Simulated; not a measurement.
# AlCF (triplet): PBE, BLYP, r2SCAN, B97M-V, PBE0, B3LYP over vertical spin and charge gaps, def2-QZVPP

Aim: run AlCF (triplet) with these functionals over vertical spin and charge gaps, and hold them against the top wave-function level at the same points.

The runs use an electronic-structure code, Gaussian basis; def2-QZVPP, all electrons in the functionals.

To be run: PBE, BLYP, r2SCAN, B97M-V, PBE0, B3LYP, at charge 0, triplet; charge 0, singlet; charge 0, quintet; charge 1, doublet; charge 1, quartet.

2 further runs of the same task are left out: 2 set aside as unsound or not needed.

### Step 1. The system

The geometry is a PBE0/def2-TZVP stationary point (not a proven minimum).

3 atoms, charge 0, spin multiplicity 3.

Atoms are counted from 1 here; the program's logs count them from 0.

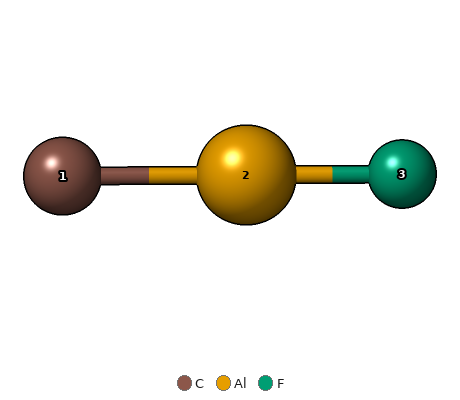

The geometry (carbon brown, aluminium amber, fluorine teal); atoms are numbered from 1 in the order of the file.

No dispersion term is added; B97M-V holds VV10 nonlocal correlation. B3LYP takes the VWN-RPA correlation.

The geometry shown and the zero of energy belong to the point charge 0, triplet. The yardstick, UCCSD(T), and other wave-function levels (R restricted, U unrestricted, valence and pair active spaces) come from earlier runs.

### Step 2. PBE, charge 0, triplet

in.yaml

```yaml
crystal:
  periodic: [false, false, false]
  atoms:
    - {symbol: C, position_ang: [0.000000, 0.000000, 1.841767]}
    - {symbol: Al, position_ang: [0.000000, 0.000000, -0.098433]}
    - {symbol: F, position_ang: [0.000000, 0.000000, -1.743333]}
basis:
  gaussian: {orbitals: "def2-QZVPP.json"}
magnetization: {spin_polarized: true, initial_magnetization: 2}
hamiltonian: {xc: {name: PBE}}
output: {orbitals: {seedname: orbitals}}
```

The run is started by

```console
> dft run in.yaml --threads 1 --pin off --events-out ev --progress --plain --max-ram 2393MiB
```

Output (excerpt; [...] marks lines left out):

```text
Functional definition: PBE
  name "PBE"
  cite "Perdew, Burke & Ernzerhof, Phys. Rev. Lett. 77, 3865 (1996) doi:10.1103/PhysRevLett.77.3865"
  parent pbe
[...]
700 factors; their error is unknown
[...]
mean field -10341.70971932 eV, -380.0508223223 hartree, gradient 5.8e-5 eV, S^2 2.004744; 0 other end points of the search recorded, 0 dependent functions left out
reference -10341.70976840 eV, -380.0508241262 hartree; 15, 13 occupied and 169, 171 virtual orbitals, 700 factors
Total energy: -10341.70976840 eV, -380.0508241262 hartree
```

Run time: 5.5 s. Hardware: 1 thread of Arm Neoverse V1, shared host; peak memory 0.29 GiB.

From the report: ⟨S²⟩ of the determinant 2.005 (pure triplet: 2.00).

### Step 3. PBE, charge 0, singlet

in.yaml, as its differences from that of step 2:

```diff
@@ -8,3 +8,3 @@
   gaussian: {orbitals: "def2-QZVPP.json"}
-magnetization: {spin_polarized: true, initial_magnetization: 2}
+magnetization: {spin_polarized: true, initial_magnetization: 0}
 hamiltonian: {xc: {name: PBE}}
```

The command is unchanged.

Output (excerpt; [...] marks lines left out):

```text
Functional definition: PBE
  name "PBE"
  cite "Perdew, Burke & Ernzerhof, Phys. Rev. Lett. 77, 3865 (1996) doi:10.1103/PhysRevLett.77.3865"
  parent pbe
[...]
700 factors; their error is unknown
[...]
mean field -10341.42029289 eV, -380.0401860974 hartree, gradient 2.9e-5 eV, S^2 1.005983; 11 other end points of the search recorded, 0 dependent functions left out
reference -10341.42034083 eV, -380.0401878589 hartree; 14, 14 occupied and 170, 170 virtual orbitals, 700 factors
Total energy: -10341.42034083 eV, -380.0401878589 hartree
```

It took 39 s on 1 thread of Arm Neoverse V1, shared host; peak memory 0.39 GiB.

From the report: ⟨S²⟩ of the determinant 1.006 (pure singlet: 0.00). The determinant is far from a pure spin state, so its energy mixes those of several spin states (harmless only where they are near-degenerate, as at dissociation).

From charge 0, triplet: +27.9 kJ/mol.

### Step 4. PBE, charge 0, quintet

in.yaml, as its differences from that of step 3:

```diff
@@ -8,3 +8,3 @@
   gaussian: {orbitals: "def2-QZVPP.json"}
-magnetization: {spin_polarized: true, initial_magnetization: 0}
+magnetization: {spin_polarized: true, initial_magnetization: 4}
 hamiltonian: {xc: {name: PBE}}
```

The command is unchanged.

Output (excerpt; [...] marks lines left out):

```text
Functional definition: PBE
  name "PBE"
  cite "Perdew, Burke & Ernzerhof, Phys. Rev. Lett. 77, 3865 (1996) doi:10.1103/PhysRevLett.77.3865"
  parent pbe
[...]
700 factors; their error is unknown
[...]
mean field -10339.67689436 eV, -379.9761173831 hartree, gradient 6.9e-6 eV, S^2 6.002893; 0 other end points of the search recorded, 0 dependent functions left out
reference -10339.67694098 eV, -379.9761190964 hartree; 16, 12 occupied and 168, 172 virtual orbitals, 700 factors
Total energy: -10339.67694098 eV, -379.9761190964 hartree
```

Wall time 4.6 s (1 thread of Arm Neoverse V1, shared host).

From the report: ⟨S²⟩ of the determinant 6.003 (pure quintet: 6.00).

From charge 0, triplet: +196.1 kJ/mol.

### Step 5. PBE, charge 1, doublet

in.yaml, as its differences from that of step 4:

```diff
@@ -8,3 +8,4 @@
   gaussian: {orbitals: "def2-QZVPP.json"}
-magnetization: {spin_polarized: true, initial_magnetization: 4}
+total_charge: 1
+magnetization: {spin_polarized: true, initial_magnetization: 1}
 hamiltonian: {xc: {name: PBE}}
```

Launched as before.

Output (excerpt; [...] marks lines left out):

```text
Functional definition: PBE
  name "PBE"
  cite "Perdew, Burke & Ernzerhof, Phys. Rev. Lett. 77, 3865 (1996) doi:10.1103/PhysRevLett.77.3865"
  parent pbe
[...]
700 factors; their error is unknown
[...]
mean field -10332.35856429 eV, -379.7071737135 hartree, gradient 2.3e-5 eV, S^2 1.358293; 10 other end points of the search recorded, 0 dependent functions left out
reference -10332.35860266 eV, -379.7071751236 hartree; 14, 13 occupied and 170, 171 virtual orbitals, 700 factors
Total energy: -10332.35860266 eV, -379.7071751236 hartree
```

Wall time 29 s (1 thread of Arm Neoverse V1, shared host); peak memory 0.35 GiB.

From the report: ⟨S²⟩ of the determinant 1.358 (pure doublet: 0.75). The determinant is far from a pure spin state, so its energy mixes those of several spin states (harmless only where they are near-degenerate, as at dissociation).

From charge 0, triplet: +902.3 kJ/mol.

### Step 6. PBE, charge 1, quartet

in.yaml, as its differences from that of step 5:

```diff
@@ -9,3 +9,3 @@
 total_charge: 1
-magnetization: {spin_polarized: true, initial_magnetization: 1}
+magnetization: {spin_polarized: true, initial_magnetization: 3}
 hamiltonian: {xc: {name: PBE}}
```

The command is unchanged.

Output (excerpt; [...] marks lines left out):

```text
Functional definition: PBE
  name "PBE"
  cite "Perdew, Burke & Ernzerhof, Phys. Rev. Lett. 77, 3865 (1996) doi:10.1103/PhysRevLett.77.3865"
  parent pbe
[...]
700 factors; their error is unknown
[...]
mean field -10332.57014677 eV, -379.7149492261 hartree, gradient 1.5e-5 eV, S^2 3.751154; 0 other end points of the search recorded, 0 dependent functions left out
reference -10332.57018705 eV, -379.7149507066 hartree; 15, 12 occupied and 169, 172 virtual orbitals, 700 factors
Total energy: -10332.57018705 eV, -379.7149507066 hartree
```

It took 4.5 s on 1 thread of Arm Neoverse V1, shared host.

From the report: ⟨S²⟩ of the determinant 3.751 (pure quartet: 3.75).

From charge 0, triplet: +881.8 kJ/mol.

### Step 7. BLYP, charge 0, triplet

in.yaml, as its differences from that of step 6:

```diff
@@ -8,5 +8,3 @@
   gaussian: {orbitals: "def2-QZVPP.json"}
-total_charge: 1
-magnetization: {spin_polarized: true, initial_magnetization: 3}
-hamiltonian: {xc: {name: PBE}}
-output: {orbitals: {seedname: orbitals}}
+magnetization: {spin_polarized: true, initial_magnetization: 2}
+hamiltonian: {xc: {name: BLYP}}
```

Launched as before.

Output (excerpt; [...] marks lines left out):

```text
Functional definition: BLYP
  name "BLYP"
  cite "Becke, Phys. Rev. A 38, 3098 (1988) doi:10.1103/PhysRevA.38.3098"
  cite "Lee, Yang & Parr, Phys. Rev. B 37, 785 (1988) doi:10.1103/PhysRevB.37.785"
[...]
700 factors; their error is unknown
[...]
mean field -10349.23409120 eV, -380.3273378887 hartree, gradient 8.5e-6 eV, S^2 2.005346; 0 other end points of the search recorded, 0 dependent functions left out
reference -10349.23439214 eV, -380.3273489482 hartree; 15, 13 occupied and 169, 171 virtual orbitals, 700 factors
Total energy: -10349.23439214 eV, -380.3273489482 hartree
```

It took 6 s on 1 thread of Arm Neoverse V1, shared host; peak memory 0.29 GiB.

From the report: ⟨S²⟩ of the determinant 2.005 (pure triplet: 2.00).

### Step 8. BLYP, charge 0, singlet

in.yaml, as its differences from that of step 7:

```diff
@@ -8,3 +8,3 @@
   gaussian: {orbitals: "def2-QZVPP.json"}
-magnetization: {spin_polarized: true, initial_magnetization: 2}
+magnetization: {spin_polarized: true, initial_magnetization: 0}
 hamiltonian: {xc: {name: BLYP}}
```

Launched as before.

Output (excerpt; [...] marks lines left out):

```text
Functional definition: BLYP
  name "BLYP"
  cite "Becke, Phys. Rev. A 38, 3098 (1988) doi:10.1103/PhysRevA.38.3098"
  cite "Lee, Yang & Parr, Phys. Rev. B 37, 785 (1988) doi:10.1103/PhysRevB.37.785"
[...]
700 factors; their error is unknown
[...]
mean field -10348.99357700 eV, -380.3184991549 hartree, gradient 2.8e-5 eV, S^2 1.004494; 12 other end points of the search recorded, 0 dependent functions left out
reference -10348.99387655 eV, -380.3185101633 hartree; 14, 14 occupied and 170, 170 virtual orbitals, 700 factors
Total energy: -10348.99387655 eV, -380.3185101633 hartree
```

It took 41 s on 1 thread of Arm Neoverse V1, shared host; peak memory 0.39 GiB.

From the report: ⟨S²⟩ of the determinant 1.004 (pure singlet: 0.00). The determinant is far from a pure spin state, so its energy mixes those of several spin states (harmless only where they are near-degenerate, as at dissociation).

From charge 0, triplet: +23.2 kJ/mol.

### Step 9. BLYP, charge 0, quintet

in.yaml, as its differences from that of step 8:

```diff
@@ -8,3 +8,3 @@
   gaussian: {orbitals: "def2-QZVPP.json"}
-magnetization: {spin_polarized: true, initial_magnetization: 0}
+magnetization: {spin_polarized: true, initial_magnetization: 4}
 hamiltonian: {xc: {name: BLYP}}
```

Launched as before.

Output (excerpt; [...] marks lines left out):

```text
Functional definition: BLYP
  name "BLYP"
  cite "Becke, Phys. Rev. A 38, 3098 (1988) doi:10.1103/PhysRevA.38.3098"
  cite "Lee, Yang & Parr, Phys. Rev. B 37, 785 (1988) doi:10.1103/PhysRevB.37.785"
[...]
700 factors; their error is unknown
[...]
mean field -10347.01342997 eV, -380.2457300937 hartree, gradient 3.7e-5 eV, S^2 6.002805; 0 other end points of the search recorded, 0 dependent functions left out
reference -10347.01371817 eV, -380.2457406849 hartree; 16, 12 occupied and 168, 172 virtual orbitals, 700 factors
Total energy: -10347.01371817 eV, -380.2457406849 hartree
```

Run time: 5 s. Hardware: 1 thread of Arm Neoverse V1, shared host.

From the report: ⟨S²⟩ of the determinant 6.003 (pure quintet: 6.00).

From charge 0, triplet: +214.3 kJ/mol.

### Step 10. BLYP, charge 1, doublet

in.yaml, as its differences from that of step 9:

```diff
@@ -8,3 +8,4 @@
   gaussian: {orbitals: "def2-QZVPP.json"}
-magnetization: {spin_polarized: true, initial_magnetization: 4}
+total_charge: 1
+magnetization: {spin_polarized: true, initial_magnetization: 1}
 hamiltonian: {xc: {name: BLYP}}
```

The command is unchanged.

Output (excerpt; [...] marks lines left out):

```text
Functional definition: BLYP
  name "BLYP"
  cite "Becke, Phys. Rev. A 38, 3098 (1988) doi:10.1103/PhysRevA.38.3098"
  cite "Lee, Yang & Parr, Phys. Rev. B 37, 785 (1988) doi:10.1103/PhysRevB.37.785"
[...]
700 factors; their error is unknown
[...]
mean field -10340.04768063 eV, -379.9897435272 hartree, gradient 3.3e-5 eV, S^2 1.271314; 12 other end points of the search recorded, 0 dependent functions left out
reference -10340.04796047 eV, -379.9897538111 hartree; 14, 13 occupied and 170, 171 virtual orbitals, 700 factors
Total energy: -10340.04796047 eV, -379.9897538111 hartree
```

Wall time 33 s (1 thread of Arm Neoverse V1, shared host); peak memory 0.35 GiB.

From the report: ⟨S²⟩ of the determinant 1.271 (pure doublet: 0.75). The determinant is far from a pure spin state, so its energy mixes those of several spin states (harmless only where they are near-degenerate, as at dissociation).

From charge 0, triplet: +886.4 kJ/mol.

### Step 11. BLYP, charge 1, quartet

in.yaml, as its differences from that of step 10:

```diff
@@ -9,3 +9,3 @@
 total_charge: 1
-magnetization: {spin_polarized: true, initial_magnetization: 1}
+magnetization: {spin_polarized: true, initial_magnetization: 3}
 hamiltonian: {xc: {name: BLYP}}
```

The command is unchanged.

Output (excerpt; [...] marks lines left out):

```text
Functional definition: BLYP
  name "BLYP"
  cite "Becke, Phys. Rev. A 38, 3098 (1988) doi:10.1103/PhysRevA.38.3098"
  cite "Lee, Yang & Parr, Phys. Rev. B 37, 785 (1988) doi:10.1103/PhysRevB.37.785"
[...]
700 factors; their error is unknown
[...]
mean field -10340.04134791 eV, -379.9895108040 hartree, gradient 1.9e-5 eV, S^2 3.751288; 0 other end points of the search recorded, 0 dependent functions left out
reference -10340.04162645 eV, -379.9895210401 hartree; 15, 12 occupied and 169, 172 virtual orbitals, 700 factors
Total energy: -10340.04162645 eV, -379.9895210401 hartree
```

Run time: 5.5 s. Hardware: 1 thread of Arm Neoverse V1, shared host.

From the report: ⟨S²⟩ of the determinant 3.751 (pure quartet: 3.75).

From charge 0, triplet: +887.0 kJ/mol.

### Step 12. r2SCAN, charge 0, triplet

in.yaml, as its differences from that of step 11:

```diff
@@ -8,4 +8,3 @@
   gaussian: {orbitals: "def2-QZVPP.json"}
-total_charge: 1
-magnetization: {spin_polarized: true, initial_magnetization: 3}
-hamiltonian: {xc: {name: BLYP}}
+magnetization: {spin_polarized: true, initial_magnetization: 2}
+hamiltonian: {xc: {name: r2SCAN}}
```

Launched as before.

Output (excerpt; [...] marks lines left out):

```text
Functional definition: r2SCAN
  name "r2SCAN"
  cite "Furness, Kaplan, Ning, Perdew & Sun, J. Phys. Chem. Lett. 11, 8208 (2020) doi:10.1021/acs.jpclett.0c02405"
  cite "Furness, Kaplan, Ning, Perdew & Sun, J. Phys. Chem. Lett. 11, 9248 (2020) doi:10.1021/acs.jpclett.0c03077"
  parent r2scan
[...]
700 factors; their error is unknown
[...]
mean field -10346.76765701 eV, -380.2366981043 hartree, gradient 4.0e-5 eV, S^2 2.008529; 2 other end points of the search recorded, 0 dependent functions left out
reference -10346.76767696 eV, -380.2366988372 hartree; 15, 13 occupied and 169, 171 virtual orbitals, 700 factors
Total energy: -10346.76767696 eV, -380.2366988372 hartree
```

Wall time 16 s (1 thread of Arm Neoverse V1, shared host); peak memory 0.32 GiB.

From the report: ⟨S²⟩ of the determinant 2.009 (pure triplet: 2.00).

### Step 13. r2SCAN, charge 0, singlet

in.yaml, as its differences from that of step 12:

```diff
@@ -8,3 +8,3 @@
   gaussian: {orbitals: "def2-QZVPP.json"}
-magnetization: {spin_polarized: true, initial_magnetization: 2}
+magnetization: {spin_polarized: true, initial_magnetization: 0}
 hamiltonian: {xc: {name: r2SCAN}}
```

Same command.

Output (excerpt; [...] marks lines left out):

```text
Functional definition: r2SCAN
  name "r2SCAN"
  cite "Furness, Kaplan, Ning, Perdew & Sun, J. Phys. Chem. Lett. 11, 8208 (2020) doi:10.1021/acs.jpclett.0c02405"
  cite "Furness, Kaplan, Ning, Perdew & Sun, J. Phys. Chem. Lett. 11, 9248 (2020) doi:10.1021/acs.jpclett.0c03077"
  parent r2scan
[...]
700 factors; their error is unknown
[...]
mean field -10346.54685014 eV, -380.2285836012 hartree, gradient 1.0e-5 eV, S^2 1.012618; 5 other end points of the search recorded, 0 dependent functions left out
reference -10346.54687005 eV, -380.2285843331 hartree; 14, 14 occupied and 170, 170 virtual orbitals, 700 factors
Total energy: -10346.54687005 eV, -380.2285843331 hartree
```

Wall time 45 s (1 thread of Arm Neoverse V1, shared host); peak memory 0.35 GiB.

From the report: ⟨S²⟩ of the determinant 1.013 (pure singlet: 0.00). The determinant is far from a pure spin state, so its energy mixes those of several spin states (harmless only where they are near-degenerate, as at dissociation).

From charge 0, triplet: +21.3 kJ/mol.

### Step 14. r2SCAN, charge 0, quintet

in.yaml, as its differences from that of step 13:

```diff
@@ -8,3 +8,3 @@
   gaussian: {orbitals: "def2-QZVPP.json"}
-magnetization: {spin_polarized: true, initial_magnetization: 0}
+magnetization: {spin_polarized: true, initial_magnetization: 4}
 hamiltonian: {xc: {name: r2SCAN}}
```

The command is unchanged.

Output (excerpt; [...] marks lines left out):

```text
Functional definition: r2SCAN
  name "r2SCAN"
  cite "Furness, Kaplan, Ning, Perdew & Sun, J. Phys. Chem. Lett. 11, 8208 (2020) doi:10.1021/acs.jpclett.0c02405"
  cite "Furness, Kaplan, Ning, Perdew & Sun, J. Phys. Chem. Lett. 11, 9248 (2020) doi:10.1021/acs.jpclett.0c03077"
  parent r2scan
[...]
700 factors; their error is unknown
[...]
mean field -10345.09558514 eV, -380.1752505963 hartree, gradient 8.1e-5 eV, S^2 6.006344; 0 other end points of the search recorded, 0 dependent functions left out
reference -10345.09560357 eV, -380.1752512736 hartree; 16, 12 occupied and 168, 172 virtual orbitals, 700 factors
Total energy: -10345.09560357 eV, -380.1752512736 hartree
```

It took 11 s on 1 thread of Arm Neoverse V1, shared host.

From the report: ⟨S²⟩ of the determinant 6.006 (pure quintet: 6.00).

From charge 0, triplet: +161.3 kJ/mol.

### Step 15. r2SCAN, charge 1, doublet

in.yaml, as its differences from that of step 14:

```diff
@@ -8,3 +8,4 @@
   gaussian: {orbitals: "def2-QZVPP.json"}
-magnetization: {spin_polarized: true, initial_magnetization: 4}
+total_charge: 1
+magnetization: {spin_polarized: true, initial_magnetization: 1}
 hamiltonian: {xc: {name: r2SCAN}}
```

The command is unchanged.

Output (excerpt; [...] marks lines left out):

```text
Functional definition: r2SCAN
  name "r2SCAN"
  cite "Furness, Kaplan, Ning, Perdew & Sun, J. Phys. Chem. Lett. 11, 8208 (2020) doi:10.1021/acs.jpclett.0c02405"
  cite "Furness, Kaplan, Ning, Perdew & Sun, J. Phys. Chem. Lett. 11, 9248 (2020) doi:10.1021/acs.jpclett.0c03077"
  parent r2scan
[...]
700 factors; their error is unknown
[...]
mean field -10337.62499283 eV, -379.9007113927 hartree, gradient 1.4e-5 eV, S^2 1.509981; 11 other end points of the search recorded, 0 dependent functions left out
reference -10337.62500563 eV, -379.9007118629 hartree; 14, 13 occupied and 170, 171 virtual orbitals, 700 factors
Total energy: -10337.62500563 eV, -379.9007118629 hartree
```

It took 74 s on 1 thread of Arm Neoverse V1, shared host; peak memory 0.44 GiB.

From the report: ⟨S²⟩ of the determinant 1.510 (pure doublet: 0.75). The determinant is far from a pure spin state, so its energy mixes those of several spin states (harmless only where they are near-degenerate, as at dissociation).

From charge 0, triplet: +882.1 kJ/mol.

### Step 16. r2SCAN, charge 1, quartet

in.yaml, as its differences from that of step 15:

```diff
@@ -9,3 +9,3 @@
 total_charge: 1
-magnetization: {spin_polarized: true, initial_magnetization: 1}
+magnetization: {spin_polarized: true, initial_magnetization: 3}
 hamiltonian: {xc: {name: r2SCAN}}
```

Launched as before.

Output (excerpt; [...] marks lines left out):

```text
Functional definition: r2SCAN
  name "r2SCAN"
  cite "Furness, Kaplan, Ning, Perdew & Sun, J. Phys. Chem. Lett. 11, 8208 (2020) doi:10.1021/acs.jpclett.0c02405"
  cite "Furness, Kaplan, Ning, Perdew & Sun, J. Phys. Chem. Lett. 11, 9248 (2020) doi:10.1021/acs.jpclett.0c03077"
  parent r2scan
[...]
700 factors; their error is unknown
[...]
mean field -10338.03278329 eV, -379.9156974156 hartree, gradient 5.4e-5 eV, S^2 3.752406; 0 other end points of the search recorded, 0 dependent functions left out
reference -10338.03279644 eV, -379.9156978990 hartree; 15, 12 occupied and 169, 172 virtual orbitals, 700 factors
Total energy: -10338.03279644 eV, -379.9156978990 hartree
```

It took 11 s on 1 thread of Arm Neoverse V1, shared host.

From the report: ⟨S²⟩ of the determinant 3.752 (pure quartet: 3.75).

From charge 0, triplet: +842.8 kJ/mol.

### Step 17. B97M-V, charge 0, triplet

in.yaml, as its differences from that of step 16:

```diff
@@ -8,4 +8,3 @@
   gaussian: {orbitals: "def2-QZVPP.json"}
-total_charge: 1
-magnetization: {spin_polarized: true, initial_magnetization: 3}
-hamiltonian: {xc: {name: r2SCAN}}
+magnetization: {spin_polarized: true, initial_magnetization: 2}
+hamiltonian: {xc: {name: B97M-V}}
```

The command is unchanged.

Output (excerpt; [...] marks lines left out):

```text
Functional definition: B97M-V
  name "B97M-V"
  cite "Mardirossian & Head-Gordon, J. Chem. Phys. 142, 074111 (2015) doi:10.1063/1.4907719"
  cite "Becke, J. Chem. Phys. 107, 8554 (1997) doi:10.1063/1.475007"
  cite "Vydrov & Van Voorhis, J. Chem. Phys. 133, 244103 (2010) doi:10.1063/1.3521275"
  # Of w^i u^j: cxij and so on, Table III.
[...]
  gx(w, u) = cx00 + cx01*u + cx02*u^2 + (cx10 + cx11*u)*w
[...]
  gos(w, u) = cos00 + cos01*u + cos03*u^3 + cos10*w + cos32*w^3*u^2
[...]
      + integral(e_c_pw_mod_opposite_spin*gos(b97_w_opposite, b97_u_opposite)) + vv10(b, c)
700 factors; their error is unknown
[...]
mean field -10346.61156032 eV, -380.2309616564 hartree, gradient 1.9e-5 eV, S^2 2.013525; 0 other end points of the search recorded, 0 dependent functions left out
reference -10346.61163044 eV, -380.2309642335 hartree; 15, 13 occupied and 169, 171 virtual orbitals, 700 factors
Total energy: -10346.61163044 eV, -380.2309642335 hartree
```

It took 22 s on 1 thread of Arm Neoverse V1, shared host; peak memory 0.38 GiB.

From the report: ⟨S²⟩ of the determinant 2.014 (pure triplet: 2.00).

[end of part 1 of 2]
